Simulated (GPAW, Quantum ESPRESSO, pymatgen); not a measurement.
**V3Si: is the PBE cell converged?**

A determination of V3Si (Physica Status Solidi, Sectio A: Applied Research 44 499 1977; from the Crystallography Open Database) has the symmetry Pm-3n by its coordinates and, in the standard setting, a = 4.7249 Å; the temperature isn't stated. Of 3 other database entries left by a screen for date, conditions and known doubts (one for each paper, copies merged, outliers from papers on other subjects dropped), 3 agree within 0.3 % on the edges; their volumes differ by -0.2 to +0.8 %. An edge of 4.7243 Å at 300 K is reported in arxiv:2309.11055. The runs start from another database entry of the same phase, one of these (a = 4.7320 Å). The calculations give a static lattice, without the thermal and zero-point expansion that the measured cell holds, so a cell somewhat smaller than measured can be the better one. Before PBE is judged against this, how far do numerical settings and the program move its result?

Main program and level: Quantum ESPRESSO 7.5; plane-wave DFT, scalar-relativistic, without spin-orbit coupling; levels PBE, program as each step says.

## 1. The starting structure

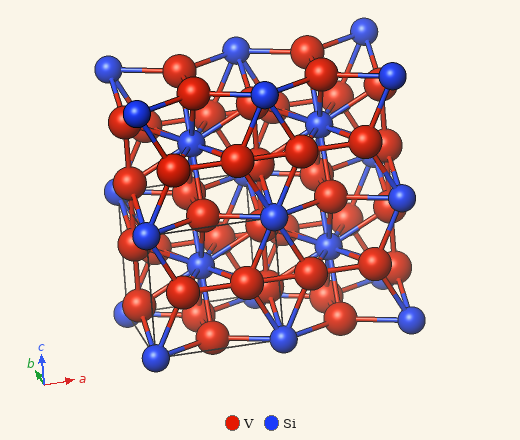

The cell as given, from a free direction (vanadium red, silicon blue). 2×1×2 cells are drawn. Some periodic images of atoms are drawn too.

## 2. PBE, the base run (Quantum ESPRESSO, GBRV 1.5 ultrasoft)

The work starts with PBE at the base settings of this series. The cutoff is 544 eV.

pw.in reads:

```
&control
  calculation = 'vc-relax'
  pseudo_dir = './'
  outdir = './tmp'
  disk_io = 'none'
  tstress = .true.
  tprnfor = .true.
  forc_conv_thr = 3.89e-04
  etot_conv_thr = 1.0e-4
  nstep = 60
/
&system
  ibrav = 0
  nat = 8
  ntyp = 2
  ecutwfc = 40
  ecutrho = 240
  occupations = 'smearing'
  smearing = 'fd'
  degauss = 0.00367
  nspin = 2
  starting_magnetization(1) = 0.40
/
&electrons
  conv_thr = 4.0e-08
  mixing_beta = 0.4
  electron_maxstep = 120
/
&ions
/
&cell
  press_conv_thr = 0.15
/
ATOMIC_SPECIES
  V 50.941 v_pbe_v1.4.uspp.F.UPF
  Si 28.085 si_pbe_v1.uspp.F.UPF
CELL_PARAMETERS angstrom
  4.73200000 0.00000000 0.00000000
  0.00000000 4.73200000 0.00000000
  0.00000000 0.00000000 4.73200000
ATOMIC_POSITIONS crystal
  V 0.25000000 0.00000000 0.50000000
  V 0.50000000 0.75000000 0.00000000
  V 0.75000000 0.00000000 0.50000000
  V 0.50000000 0.25000000 0.00000000
  V 0.00000000 0.50000000 0.75000000
  V 0.00000000 0.50000000 0.25000000
  Si 0.00000000 0.00000000 0.00000000
  Si 0.50000000 0.50000000 0.50000000
K_POINTS automatic
  7 7 7 0 0 0
```

Command:

```
$ OMP_NUM_THREADS=1 mpirun -n 4 pw.x -nk 4 -in pw.in > pw.x.log
```

The log of the run:

```text
Program PWSCF v.7.5 starts

     This program is part of the open-source Quantum ESPRESSO suite
     for quantum simulation of materials; please cite
         "P. Giannozzi et al., J. Phys.:Condens. Matter 21 395502 (2009);
         "P. Giannozzi et al., J. Phys.:Condens. Matter 29 465901 (2017);
         "P. Giannozzi et al., J. Chem. Phys. 152 154105 (2020);
          URL
     in publications or presentations arising from this work. More details at

     Parallel version (MPI & OpenMP), running on       4 processor cores
     Number of MPI processes:                 4
     Threads/MPI process:                     1

     MPI processes distributed on     1 nodes
     161166 MiB available memory on the printing compute node when the environment starts

     Current dimensions of program PWSCF are:
     Max number of different atomic species (ntypx) = 10
     Max number of k-points (npk) =  40000
     Max angular momentum in pseudopotentials (lmaxx) =  4
     Message from routine setup:
     using ibrav=0 with symmetry is DISCOURAGED, use correct ibrav instead

     K-points division:     npool     =       4
     Subspace diagonalization in iterative solution of the eigenvalue problem:
     a serial algorithm will be used

     G-vector sticks info
     --------------------
     sticks:   dense  smooth     PW     G-vecs:    dense   smooth      PW
     Sum        1533    1009    293                45025    24405    3887

     Using Slab Decomposition

     bravais-lattice index     =            0
     lattice parameter (alat)  =       8.9422  a.u.
     unit-cell volume          =     715.0408 (a.u.)^3
     number of atoms/cell      =            8
     number of atomic types    =            2
     number of electrons       =        86.00
     number of Kohn-Sham states=           52
     kinetic-energy cutoff     =      40.0000  Ry
     charge density cutoff     =     240.0000  Ry
     scf convergence threshold =      4.0E-08
     mixing beta               =       0.4000
     number of iterations used =            8  plain     mixing
     energy convergence thresh.=      1.0E-04
     force convergence thresh. =      3.9E-04
     press convergence thresh. =      1.5E-01
     Exchange-correlation= SLA  PW   PBE  PBE
                           (   1   4   3   4   0   0   0)
     nstep                     =           60

     celldm(1)=   8.942184  celldm(2)=   0.000000  celldm(3)=   0.000000
     celldm(4)=   0.000000  celldm(5)=   0.000000  celldm(6)=   0.000000

     crystal axes: (cart. coord. in units of alat)
               a(1) = (   1.000000   0.000000   0.000000 )
               a(2) = (   0.000000   1.000000   0.000000 )
               a(3) = (   0.000000   0.000000   1.000000 )

     reciprocal axes: (cart. coord. in units 2 pi/alat)
               b(1) = (  1.000000  0.000000  0.000000 )
               b(2) = (  0.000000  1.000000  0.000000 )
               b(3) = (  0.000000  0.000000  1.000000 )

     PseudoPot. # 1 for V  read from file:
     ./v_pbe_v1.4.uspp.F.UPF
     Pseudo is Ultrasoft + core correction, Zval = 13.0
     Generated by new atomic code, or converted to UPF format
     Using radial grid of  853 points,  6 beta functions with:
                l(1) =   0
                l(2) =   0
                l(3) =   1
                l(4) =   1
                l(5) =   2
                l(6) =   2
     Q(r) pseudized with  8 coefficients,  rinner =    1.100   1.100   1.100
                                                       1.100   1.100

     PseudoPot. # 2 for Si read from file:
     ./si_pbe_v1.uspp.F.UPF
     Pseudo is Ultrasoft + core correction, Zval =  4.0
     Generated by new atomic code, or converted to UPF format
     Using radial grid of  899 points,  6 beta functions with:
                l(1) =   0
                l(2) =   0
                l(3) =   1
                l(4) =   1
[...]
Q(r) pseudized with  8 coefficients,  rinner =    0.900   0.900   0.900
                                                       0.900   0.900

     atomic species   valence    mass     pseudopotential
     V                13.00    50.94100     V ( 1.00)
     Si                4.00    28.08500     Si( 1.00)

     Starting magnetic structure
     atomic species   magnetization
     V               0.400
     Si              0.000

     48 Sym. Ops., with inversion, found (24 have fractional translation)

   Cartesian axes

     site n.     atom                  positions (alat units)
         1        V      tau(   1) = (   0.2500000   0.0000000   0.5000000  )
         2        V      tau(   2) = (   0.5000000   0.7500000   0.0000000  )
         3        V      tau(   3) = (   0.7500000   0.0000000   0.5000000  )
         4        V      tau(   4) = (   0.5000000   0.2500000   0.0000000  )
         5        V      tau(   5) = (   0.0000000   0.5000000   0.7500000  )
         6        V      tau(   6) = (   0.0000000   0.5000000   0.2500000  )
         7        Si     tau(   7) = (   0.0000000   0.0000000   0.0000000  )
         8        Si     tau(   8) = (   0.5000000   0.5000000   0.5000000  )

     number of k points=    20  Fermi-Dirac smearing, width (Ry)=  0.0037
     [... k-point list left out ...]

[...]
2        V      tau(   2) = (   0.4966207   0.7449310   0.0000000  )
         3        V      tau(   3) = (   0.7449310   0.0000000   0.4966207  )
         4        V      tau(   4) = (   0.4966207   0.2483103   0.0000000  )
         5        V      tau(   5) = (   0.0000000   0.4966207   0.7449310  )
         6        V      tau(   6) = (   0.0000000   0.4966207   0.2483103  )
         7        Si     tau(   7) = (   0.0000000   0.0000000   0.0000000  )
         8        Si     tau(   8) = (   0.4966207   0.4966207   0.4966207  )

     number of k points=    20  Fermi-Dirac smearing, width (Ry)=  0.0037
     [... k-point list left out ...]

     Dense  grid:    43819 G-vectors     FFT dimensions: (  48,  48,  48)

     Smooth grid:    23847 G-vectors     FFT dimensions: (  36,  36,  36)

     Estimated max dynamical RAM per process >     117.43 MB

     Estimated total dynamical RAM >     405.54 MB

     Check: negative core charge=   -0.000007
     Generating pointlists ...

     Initial potential from superposition of free atoms

     starting charge      85.9913, renormalised to      86.0000

[...]
Starting wfcs are   68 randomized atomic wfcs

[...]
per-process dynamical memory:   101.7 Mb

     Self-consistent Calculation

[...]
c_bands:  3 eigenvalues not converged
     c_bands:  3 eigenvalues not converged
     c_bands:  2 eigenvalues not converged
     c_bands:  3 eigenvalues not converged
     c_bands:  2 eigenvalues not converged
     c_bands:  2 eigenvalues not converged
     c_bands:  1 eigenvalues not converged
[...]
total energy              =    -889.91894025 Ry
[...]
iteration #  8     ecut=    40.00 Ry     beta= 0.40
     Davidson diagonalization with overlap
     ethr =  8.88E-09,  avg # of iterations =  4.1

[...]
total cpu time spent up to now is      180.3 secs

     total energy              =    -889.91893844 Ry
     estimated scf accuracy    <       0.00002104 Ry

     total magnetization       =    -0.00 Bohr mag/cell
     absolute magnetization    =     0.00 Bohr mag/cell

     iteration #  9     ecut=    40.00 Ry     beta= 0.40
     Davidson diagonalization with overlap
     ethr =  8.88E-09,  avg # of iterations =  4.0

[...]
total cpu time spent up to now is      183.9 secs

     total energy              =    -889.91894322 Ry
     estimated scf accuracy    <       0.00000055 Ry

     total magnetization       =    -0.00 Bohr mag/cell
     absolute magnetization    =     0.00 Bohr mag/cell

     iteration # 10     ecut=    40.00 Ry     beta= 0.40
     Davidson diagonalization with overlap
     ethr =  6.34E-10,  avg # of iterations =  3.4

     negative rho (up, down):  5.073E-03 5.072E-03

     total cpu time spent up to now is      186.9 secs

     total energy              =    -889.91894336 Ry
     estimated scf accuracy    <          1.9E-09 Ry

     total magnetization       =    -0.00 Bohr mag/cell
     absolute magnetization    =     0.00 Bohr mag/cell

     iteration # 11     ecut=    40.00 Ry     beta= 0.40
     Davidson diagonalization with overlap
     ethr =  2.20E-12,  avg # of iterations =  6.9

     negative rho (up, down):  5.073E-03 5.072E-03

     total cpu time spent up to now is      191.7 secs

     total energy              =    -889.91894337 Ry
     estimated scf accuracy    <          6.4E-09 Ry

     total magnetization       =    -0.00 Bohr mag/cell
     absolute magnetization    =     0.00 Bohr mag/cell

     iteration # 12     ecut=    40.00 Ry     beta= 0.40
     Davidson diagonalization with overlap
     ethr =  2.20E-12,  avg # of iterations =  4.5

     negative rho (up, down):  5.073E-03 5.072E-03

     Magnetic moment per site  (integrated on atomic sphere of radius R)
[...]
atom   4 (R=0.206)  charge= 10.8077  magn= -0.0001
     atom   5 (R=0.206)  charge= 10.8077  magn= -0.0001
     atom   6 (R=0.206)  charge= 10.8077  magn= -0.0001
     atom   7 (R=0.231)  charge=  2.6010  magn=  0.0000
     atom   8 (R=0.231)  charge=  2.6010  magn=  0.0000

     total cpu time spent up to now is      195.6 secs

     End of self-consistent calculation
     [... eigenvalues left out ...]
     the Fermi energy is    15.8446 ev

!    total energy              =    -889.91894337 Ry
     estimated scf accuracy    <          1.8E-10 Ry
     smearing contrib. (-TS)   =      -0.00828409 Ry
     internal energy E=F+TS    =    -889.91065928 Ry

     The total energy is F=E-TS. E is the sum of the following terms:
     one-electron contribution =    -328.22373230 Ry
     hartree contribution      =     205.35876975 Ry
     xc contribution           =    -126.98817567 Ry
     ewald contribution        =    -640.05752107 Ry

     total magnetization       =    -0.00 Bohr mag/cell
     absolute magnetization    =     0.00 Bohr mag/cell

     convergence has been achieved in  12 iterations

     negative rho (up, down):  5.073E-03 5.072E-03

     Forces acting on atoms (cartesian axes, Ry/au):

[...]
atom    4 type  1   force =     0.00000000   -0.00000000    0.00000000
     atom    5 type  1   force =     0.00000000    0.00000000    0.00000000
     atom    6 type  1   force =     0.00000000    0.00000000    0.00000000
     atom    7 type  2   force =     0.00000000    0.00000000    0.00000000
     atom    8 type  2   force =     0.00000000    0.00000000    0.00000000

     Total force =     0.000000     Total SCF correction =     0.000000

     Computing stress (Cartesian axis) and pressure

     negative rho (up, down):  5.073E-03 5.072E-03
          total   stress  (Ry/bohr**3)                   (kbar)     P=        0.11
   0.00000076   0.00000000   0.00000000            0.11        0.00        0.00
   0.00000000   0.00000076   0.00000000            0.00        0.11        0.00
   0.00000000   0.00000000   0.00000076            0.00        0.00        0.11

     Message from routine punch:
     Nothing written, as per user request (disk_io='none')

     [... timings left out ...]
=------------------------------------------------------------------------------=
   JOB DONE.
=------------------------------------------------------------------------------=
```

Elapsed: 3.3 min, on 4 MPI ranks of Arm Neoverse V1, shared host; peak memory 0.63 GiB.

Relaxation path:

```csv
step,energy less that of the first step (eV),largest force (eV/Å),volume (Å³)
1,0.0000,0.0000,105.96
2,-0.0253,0.0000,103.92
3,-0.0254,0.0000,103.84
4,-0.0254,0.0000,103.82
5,-0.0252,0.0000,103.82
```

```csv
"conventional cell, symmetrised",before,after,change
a (Å),4.732,4.700,-0.7 %
b (Å),4.732,4.700,-0.7 %
c (Å),4.732,4.700,-0.7 %
volume (Å³/atom),13.24,12.98,-2.0 %
```

The relaxed structure:

```cif
data_structure
_symmetry_space_group_name_H-M 'P 1'
_symmetry_Int_Tables_number 1
_cell_length_a 4.7000
_cell_length_b 4.7000
_cell_length_c 4.7000
_cell_angle_alpha 90.000
_cell_angle_beta 90.000
_cell_angle_gamma 90.000
_cell_volume 103.82
loop_
_atom_site_label
_atom_site_type_symbol
_atom_site_fract_x
_atom_site_fract_y
_atom_site_fract_z
_atom_site_occupancy
V1 V 0.25000 0.00000 0.50000 1
V2 V 0.50000 0.75000 0.00000 1
V3 V 0.75000 0.00000 0.50000 1
V4 V 0.50000 0.25000 0.00000 1
V5 V 0.00000 0.50000 0.75000 1
V6 V 0.00000 0.50000 0.25000 1
Si7 Si 0.00000 0.00000 0.00000 1
Si8 Si 0.50000 0.50000 0.50000 1
```

Quantum ESPRESSO ends a cell relaxation with one calculation on a basis chosen anew, whose energy isn't comparable with those of the walk. The program keeps the symmetry of the start, so no distortion to lower symmetry was tested.

Conventional cell: a = 4.7000 Å (-0.53 %); volume 12.978 Å³ an atom; the starting moments died out.

PBE: volume error -1.6 %.

## 3. PBE, k-mesh 4×4×4

This run takes the base input with another k-mesh, to see whether the cell has converged in Brillouin-zone sampling.

Edit pw.in of step 2 so:

```diff
@@ -50,2 +50,2 @@
 K_POINTS automatic
-  7 7 7 0 0 0
+  4 4 4 0 0 0
```

The log of the run:

```text
[banner, memory and clock lines left out]
Program PWSCF v.7.5 starts

          URL

     Message from routine setup:
     using ibrav=0 with symmetry is DISCOURAGED, use correct ibrav instead

     G-vector sticks info

     bravais-lattice index     =            0
     lattice parameter (alat)  =       8.9422  a.u.
     unit-cell volume          =     715.0408 (a.u.)^3
     number of atoms/cell      =            8
[...]
Computing stress (Cartesian axis) and pressure

     negative rho (up, down):  5.061E-03 5.061E-03
          total   stress  (Ry/bohr**3)                   (kbar)     P=        0.05
[...]
0.00000000   0.00000031   0.00000000            0.00        0.05        0.00
   0.00000000   0.00000000   0.00000031            0.00        0.00        0.05

     Message from routine punch:
     Nothing written, as per user request (disk_io='none')

     [... timings left out ...]
[key lines of the parts left out:]
!    total energy              =    -889.92143481 Ry
total magnetization       =    -0.00 Bohr mag/cell
the Fermi energy is    15.8967 ev
convergence has been achieved in  14 iterations
```

Run time: 1.8 min. Hardware: 4 MPI ranks; peak memory 0.59 GiB; 7.2 min of CPU time.

Conventional cell: a = 4.6965 Å (-0.60 %); volume 12.949 Å³ an atom; the starting moments died out.

PBE, k-mesh 4×4×4: volume error -1.8 %, against -1.6 % for PBE; the edges move by 0.08 % at most.

## 4. PBE, cutoff 735 eV

This run takes the base input with another plane-wave cutoff, for wavefunctions and density alike. Stress converges more slowly with the basis than energy does, so cells feel a low cutoff first.

Edit pw.in of step 3 so:

```diff
@@ -15,4 +15,4 @@
   ntyp = 2
-  ecutwfc = 40
-  ecutrho = 240
+  ecutwfc = 54
+  ecutrho = 324
   occupations = 'smearing'
@@ -50,2 +50,2 @@
 K_POINTS automatic
-  4 4 4 0 0 0
+  7 7 7 0 0 0
```

The log of the run:

```text
[banner, memory and clock lines left out]
Program PWSCF v.7.5 starts

          URL

     Message from routine setup:
     using ibrav=0 with symmetry is DISCOURAGED, use correct ibrav instead

     G-vector sticks info

     bravais-lattice index     =            0
     lattice parameter (alat)  =       8.9422  a.u.
     unit-cell volume          =     715.0408 (a.u.)^3
     number of atoms/cell      =            8
[...]
Computing stress (Cartesian axis) and pressure

     negative rho (up, down):  4.077E-03 4.077E-03
          total   stress  (Ry/bohr**3)                   (kbar)     P=        0.16
[...]
0.00000000   0.00000111   0.00000000            0.00        0.16        0.00
   0.00000000   0.00000000   0.00000111            0.00        0.00        0.16

     Message from routine punch:
     Nothing written, as per user request (disk_io='none')

     [... timings left out ...]
[key lines of the parts left out:]
!    total energy              =    -889.91954118 Ry
total magnetization       =    -0.00 Bohr mag/cell
the Fermi energy is    15.8462 ev
convergence has been achieved in  13 iterations
```

Elapsed: 5.8 min, on 4 MPI ranks; peak memory 0.83 GiB.

Conventional cell: a = 4.6998 Å (-0.53 %); volume 12.977 Å³ an atom; the starting moments died out.

PBE, cutoff 735 eV: volume error -1.6 %, against -1.6 % for PBE; the edges move by 0.00 % at most.

## 5. PBE, k-mesh 5×5×5

This run takes the base input with another k-mesh, to see whether the cell has converged in Brillouin-zone sampling.

Edit pw.in of step 4 so:

```diff
@@ -15,4 +15,4 @@
   ntyp = 2
-  ecutwfc = 54
-  ecutrho = 324
+  ecutwfc = 40
+  ecutrho = 240
   occupations = 'smearing'
@@ -50,2 +50,2 @@
 K_POINTS automatic
-  7 7 7 0 0 0
+  5 5 5 0 0 0
```

The log of the run:

```text
[banner, memory and clock lines left out]
Program PWSCF v.7.5 starts

          URL

     Message from routine setup:
     using ibrav=0 with symmetry is DISCOURAGED, use correct ibrav instead

     G-vector sticks info

     bravais-lattice index     =            0
     lattice parameter (alat)  =       8.9422  a.u.
     unit-cell volume          =     715.0408 (a.u.)^3
     number of atoms/cell      =            8
[...]
Computing stress (Cartesian axis) and pressure

     negative rho (up, down):  5.077E-03 5.077E-03
          total   stress  (Ry/bohr**3)                   (kbar)     P=        0.06
[...]
0.00000000   0.00000040   0.00000000            0.00        0.06        0.00
   0.00000000   0.00000000   0.00000040            0.00        0.00        0.06

     Message from routine punch:
     Nothing written, as per user request (disk_io='none')

     [... timings left out ...]
[key lines of the parts left out:]
!    total energy              =    -889.91846830 Ry
total magnetization       =     0.00 Bohr mag/cell
the Fermi energy is    15.8280 ev
convergence has been achieved in  14 iterations
```

Run time: 1.8 min. Hardware: 4 MPI ranks; peak memory 0.59 GiB.

Conventional cell: a = 4.7010 Å (-0.51 %); volume 12.986 Å³ an atom; the starting moments died out.

PBE, k-mesh 5×5×5: volume error -1.5 %, against -1.6 % for PBE; the edges move by 0.02 % at most.

(Part 1 of 2 ends here.)

[Logs are printed without paths, hosts, clocks, repeated set-up lines and the standing remarks that a program may print on its own settings, such as how far it seeks lower states.]

[Hosts, paths, dates, database ids (printed as entryN), source tags and the programs' standing remarks are cut or masked in the printed files.]

[Quantum ESPRESSO's closing line is left out.]
